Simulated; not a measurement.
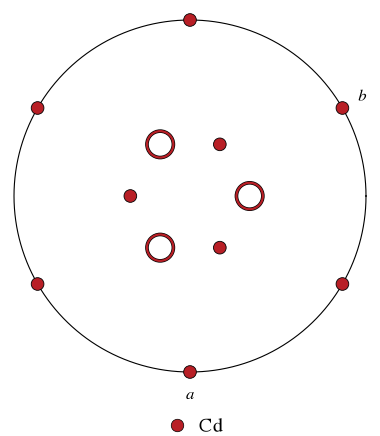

For Cd, the end point of a relaxation with the program, DFT PBEsol, scalar-relativistic, plane waves, PAW: directions from one cadmium atom at (0, 0, 0) to its bonded neighbours, in stereographic projection down c (filled: above the plane of the page or in it, open: below). Geometry calculated from the standardised cell; symmetry tolerance 0.002 Å.

Neighbours are counted up to 3.38 Å for Cd.

```
Cd
1.0
     3.18029    0.00000    0.00000
    -1.59014    2.75421    0.00000
     0.00000    0.00000    7.19305
Cd
3
Direct
  0.00000 0.00000 0.00000
  0.66667 0.33333 0.33333
  0.33333 0.66667 0.66667
```

> How many neighbours are there, and at what angles?

12: 6 Cd at 3.02 Å, 6 Cd at 3.18 Å. Angles between bonds: 58° (12×), 60° (6×), 64° (6×), 90° (12×), 116° (6×), 120° (6×), 122° (12×), 180° (6×).

> What is the site's symmetry in the crystal?

Point group -3m (D3d), order 12: one threefold axis, three twofold axes, three mirror planes, an inversion centre. In No. 166, R-3m, hexagonal axes this is Wyckoff position 3a.

Time and hardware: the PBEsol cell relaxation behind this (4 atoms in its input) took 34 s of wall time on one thread of Intel Xeon 6975P-C (Granite Rapids), with a peak memory of 0.78 GiB. The host was shared, and the program was a development build.
